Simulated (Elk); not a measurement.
**Ta: 7 runs along one coordinate**

System: Ta (Fm-3m, 1 atom in the cell).
Method: Kohn-Sham DFT of a periodic cell, PBEsol, APW+lo converged, no spin polarisation (Elk 11.2.3 (patched build)).

The 7 runs differ only in the geometry, by an even scaling of the cell at fixed fractional positions. The structure derives from an entry of the Crystallography Open Database.

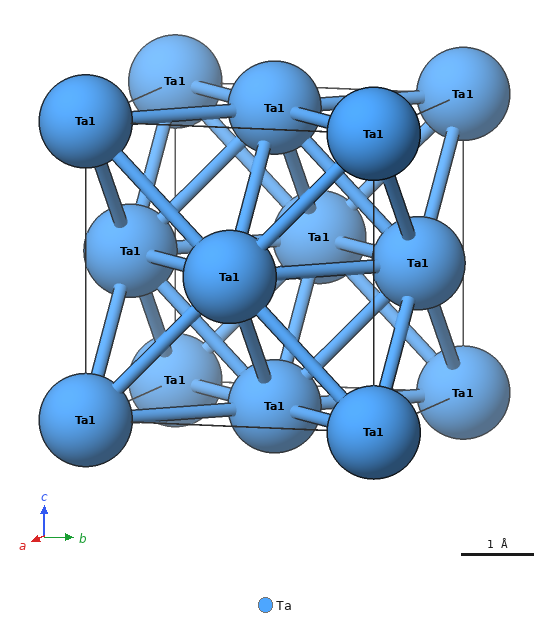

Figure 1. The structure of run 4 (ball-and-stick view of the cell 4 times as large as that of the calculation, set on its symmetry axes, seen slightly off an axis; atoms are numbered from 1 in the order of the input). An atom can appear more than once, as a periodic image.

**Input of run 4**
```
tasks
  0

xctype
  22

rgkmax
  10.0

gmaxvr
  20.0

lmaxapw
  10

lmaxo
  8

nrmtscf
  1.5

nxlo
  2

lorbcnd
  .true.

nempty
  8

epspot
  1e-06

epsengy
  1e-05

maxscl
  120

stype
  3

swidth
  0.001837466

tforce
  .true.

sppath
  './'

avec
  0.00000000000 3.98732212296 3.98732212296
  3.98732212296 0.00000000000 3.98732212296
  3.98732212296 3.98732212296 0.00000000000

atoms
  1
  'Ta.in'
  1
  0.0000000000 0.0000000000 0.0000000000   0.000 0.000 0.000

ngridk
  11 11 11
```

Command:
```bash
OMP_NUM_THREADS=2 elk
```

Run 6 differs from it as follows:
```diff
-  0.00000000000 3.98732212296 3.98732212296
-  3.98732212296 0.00000000000 3.98732212296
-  3.98732212296 3.98732212296 0.00000000000
+  0.00000000000 4.03979290501 4.03979290501
+  4.03979290501 0.00000000000 4.03979290501
+  4.03979290501 4.03979290501 0.00000000000
```

**Results, with one run withheld**

| run | volume per atom (Å³) | free energy per atom, from the lowest run given (meV) |
| --- | --- | --- |
| 1 | 17.661 | 10.56 |
| 2 | 18.036 | 0.32 |
| 3 | 18.412 | 0.00 |
| 4 | 18.788 | 8.82 |
| 5 | 19.164 | 26.08 |
| 6 | 19.539 | ? |
| 7 | 19.915 | 82.62 |

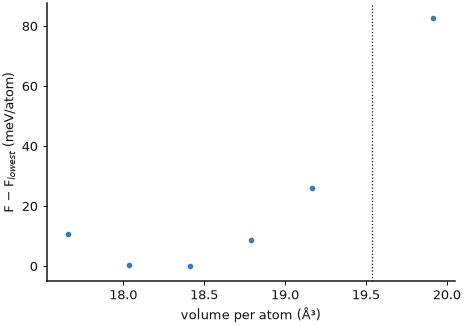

Figure 2. Free energy per atom of the runs given; the dotted line marks run 6.

Estimate the energy of run 6 from the others.

A cubic polynomial in V^(−2/3) (the Birch–Murnaghan form), fitted to the 6 runs given, misses them by at most 0.03 meV per atom. With x = V^(−2/3) − 0.14225 Å⁻², it reads F = 4.3015 − 5113 x + 1.2273e+06 x² − 2.5712e+06 x³ (meV per atom). At run 6 it gives 50.82 meV per atom, and the run itself gives 50.86. The fit has its minimum at 18.234 Å³ per atom, where V d²F/dV² gives 197 GPa: the bulk modulus at this level, since symmetry fixes the shape and the positions.

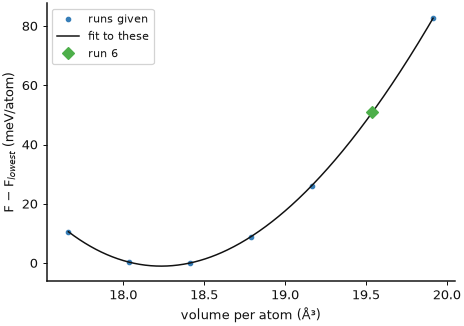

Figure 3. The fit and the withheld run.

**End of the output (run 6)**
```
[...]
 Madelung                    :     -19505.345665954
 xc potential                :     -412.07201768506
 exchange                    :     -307.94285795450
 correlation                 :     -4.9469812600509
 electron entropic           :    -0.43784147006660E-03
 total energy                :     -15621.466816023



Charges :
 core                        :    46.00000000
 valence                     :    27.00000000
 interstitial                :    1.844595123
 muffin-tins (core leakage)
  species : 1 (Ta)
   atom 1                    :    71.15540488     ( -0.4740939872E-06)
 total in muffin-tins        :    71.15540488
 total calculated charge     :    73.00009940
 total charge                :    73.00000000
 error                       :   0.9939594146E-04

┌──────────────────────────────┐
│ Self-consistent loop stopped │
└──────────────────────────────┘

Wrote STATE.OUT

Warning : forces can be off the total's slope at a low rgkmax or by a GGA

Forces :
 species :    1 (Ta)
  atom :    1
   Hellmann-Feynman          :     0.00000000    0.00000000   -0.00000000
   IBS                       :     0.00000000   -0.00000000    0.00000000
   total force               :     0.00000000    0.00000000    0.00000000
   total magnitude           :     0.00000000
```

Warnings of the run: forces can be off the total's slope: 2 to 8 per cent in diamond at rgkmax 7 and under, 4e-4 Ha/bohr in iron by PBE: check them with a larger rgkmax. Spin–orbit coupling is left out, which matters for Ta.

Run times: 7 timed runs behind this (PBEsol equation of state) took 21 to 22 s of wall time each (median 22 s), on 2 threads of Arm Neoverse V1. The hosts were shared, so the times are rough.
